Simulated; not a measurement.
# Density of states of MgSe by PBEsol, RPBE and r²SCAN

MgSe in the cubic space group Fm3̄m, a = 5.451 Å. The same cell was run with PBEsol, RPBE and r²SCAN. Each set counts from its own valence-band top. Curves are smoothed (Gaussian, σ = 0.1 eV).

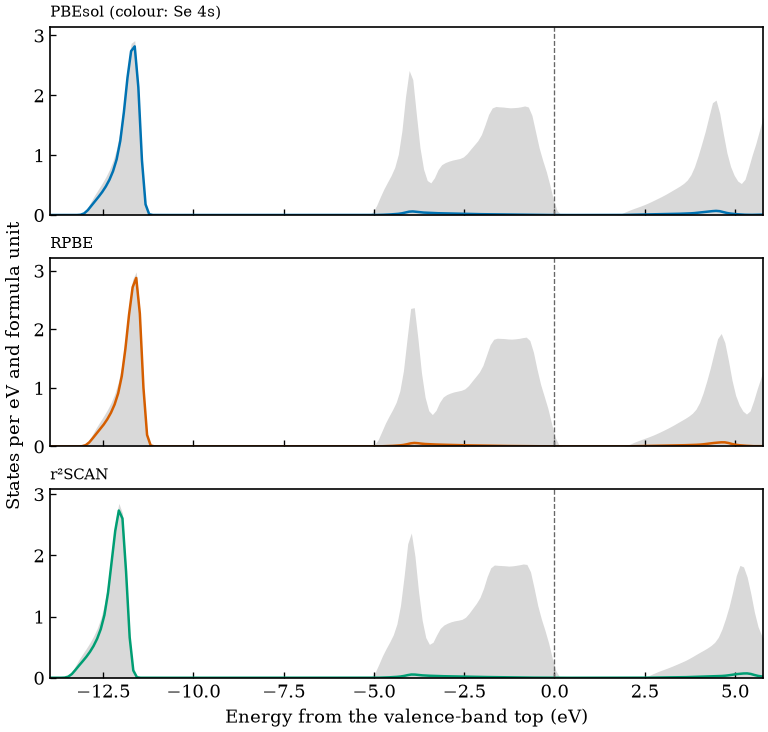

Means are taken over the group of filled bands that holds most of a shell.

```
 level  gap (eV)  mean energy of filled Se 4s (eV)  mean energy of filled Se 4p (eV)
PBEsol      1.78                            −11.86                             −2.17
  RPBE      1.96                            −11.81                             −2.14
r²SCAN      2.50                            −12.24                             −2.17
```

r²SCAN gives the widest gap, 2.50 eV, and PBEsol the narrowest, 1.78 eV. Counted from the valence-band top, the filled Se 4s states lie at −11.81 eV on average with RPBE and at −12.24 eV with r²SCAN.

Values given without a source come from calculations.

Measured cost of the runs behind these results (SCF, bands and DOS, MgSe, 2 atoms, k-mesh 10×10×10, dense mesh 16×16×16), all on 2 threads of Arm Neoverse V1, shared host:

| level | cutoff | wall time |
| --- | --- | --- |
| PBEsol | 420 eV | 4.6 s |
| RPBE | 420 eV | 4.6 s |
| r2SCAN | 500 eV | 8.4 s |
